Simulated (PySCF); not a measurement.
**CCSD(T)/cc-pVTZ run of CO2 (SMILES O=C=O)**

What is the vertical ionisation energy of CO2 at CCSD(T)/cc-pVTZ? The job is set up through a Python script.

The calculation is run with PySCF 2.14.0.

1 further run of the same task is left out (set aside as unsound or not needed).

**Experimental background.**

From NIST CCCBDB, for the gas: vertical ionisation energy 13.78 eV.

How close the calculation comes is told below.

## Step 1: The system as given

The species is CO2 (3 atoms), meant as a singlet with charge 0. As SMILES, `O=C=O`. Geometry: relaxed at PBE0-D4/def2-TZVP.

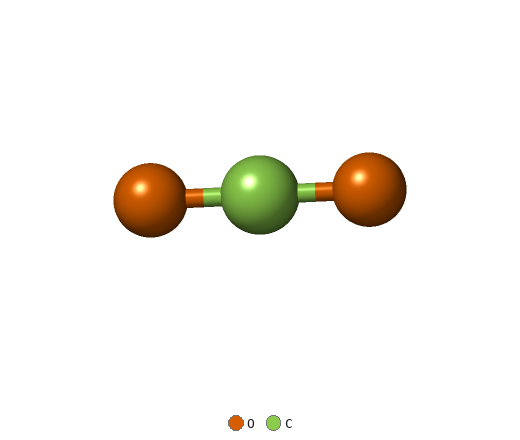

The structure, seen from a chosen angle (oxygen orange, carbon green).

## Step 2: A single-point energy at CCSD(T)/cc-pVTZ

mol.xyz

```xyz
3

O      0.371620    -1.091900     0.088230
C      0.000120     0.000050     0.000070
O     -0.371750     1.091850    -0.088290
```

input.py

```python
from pyscf import gto, cc

mol = gto.Mole()
mol.atom = 'mol.xyz'
mol.verbose = 3
mol.max_memory = 1860
mol.basis = 'cc-pvtz'
mol.spin = 0
mol.build()

mf = mol.RHF()
mf.conv_tol = 1e-10
mf.kernel()
if not mf.converged:
    mf = mf.newton().run(mf.mo_coeff, mf.mo_occ)

mycc = cc.CCSD(mf, frozen=3)
mycc.kernel()
e_t = mycc.ccsd_t()
e_tot = mycc.e_tot + e_t
print('E(%s) = %.9f' % ('CCSD(T)', e_tot))
```

The run is started by

```
$ OMP_NUM_THREADS=1 python input.py
```

The program printed:

```text
converged SCF energy = -187.707911671103
E(CCSD) = -188.2986472692854  E_corr = -0.5907355981825204
CCSD(T) correction = -0.0282080615942293
E(CCSD(T)) = -188.326855331
```

Run time: 22 s. Hardware: 1 thread of Arm Neoverse V1, shared host; peak memory 0.47 GiB.

## Step 3: The doublet cation at the same level

geometry.xyz

```xyz
3

O      0.371620    -1.091900     0.088230
C      0.000120     0.000050     0.000070
O     -0.371750     1.091850    -0.088290
```

calc.py

```python
from pyscf import gto, cc

mol = gto.M(
    atom='geometry.xyz',
    charge=1,
    verbose=3,
    basis='cc-pvtz',
    max_memory=1860,
    spin=1,
)

hf = mol.UHF()
hf.conv_tol = 1e-10
hf.kernel()
if not hf.converged:
    hf = hf.newton().run(hf.mo_coeff, hf.mo_occ)

mycc = cc.CCSD(hf, frozen=3)
mycc.kernel()
e_t = mycc.ccsd_t()
e_final = mycc.e_tot + e_t
print('E(%s) = %.9f' % ('CCSD(T)', e_final))
```

The run is started by

```
$ OMP_NUM_THREADS=1 python calc.py
```

The program printed:

```text
converged SCF energy = -187.25222397798  <S^2> = 0.95089352  2S+1 = 2.1917058
E(UCCSD) = -187.7984738797663  E_corr = -0.546249901786364
UCCSD(T) correction = -0.0252368284767686
E(CCSD(T)) = -187.823710708
```

Run time: 1.8 min. Hardware: 1 thread of Arm Neoverse V1, shared host; peak memory 2.6 GiB.

## Step 4: What came out

Level: CCSD(T)/cc-pVTZ, 3 core orbitals frozen.

```
                                                                  quantity          value
                                                 singlet CO2: total energy  -188.32686 Eh
                         singlet CO2: dipole moment (Hartree–Fock density)         0.00 D
                          singlet CO2: HOMO energy (Hartree–Fock orbitals)      -14.77 eV
                          singlet CO2: LUMO energy (Hartree–Fock orbitals)        4.78 eV
                        singlet CO2: HOMO–LUMO gap (Hartree–Fock orbitals)       19.55 eV
                  singlet CO2: correlation energy (3 core orbitals frozen)     -618.9 mEh
                                               singlet CO2: (T) correction     -28.21 mEh
                                                singlet CO2: T1 diagnostic          0.018
                                              doublet cation: total energy  -187.82371 Eh
doublet cation: HOMO energy (Hartree–Fock orbitals) (highest over α and β)      -24.65 eV
 doublet cation: LUMO energy (Hartree–Fock orbitals) (lowest over α and β)      -10.27 eV
               doublet cation: correlation energy (3 core orbitals frozen)     -571.5 mEh
                                            doublet cation: (T) correction     -25.24 mEh
                         doublet cation: ⟨S²⟩ of the reference determinant          0.951
                                             doublet cation: T1 diagnostic          0.038
                        vertical ionisation energy (to the doublet cation)      13.691 eV
```

The vertical ionisation energy comes to 13.69 eV (1321 kJ/mol). The measured vertical value is 13.78 eV (NIST CCCBDB): this level is 0.09 eV (0.6 %) too low. Mulliken charges (singlet CO2) of the mean-field density run from -0.27 on O1 to +0.53 on C2. The triples (singlet CO2) make up 4.6 % of the correlation energy. ⟨S²⟩ (doublet cation) is 0.95 where a pure doublet has 0.75: the reference is spin-contaminated. The triples (doublet cation) make up 4.4 % of the correlation energy.
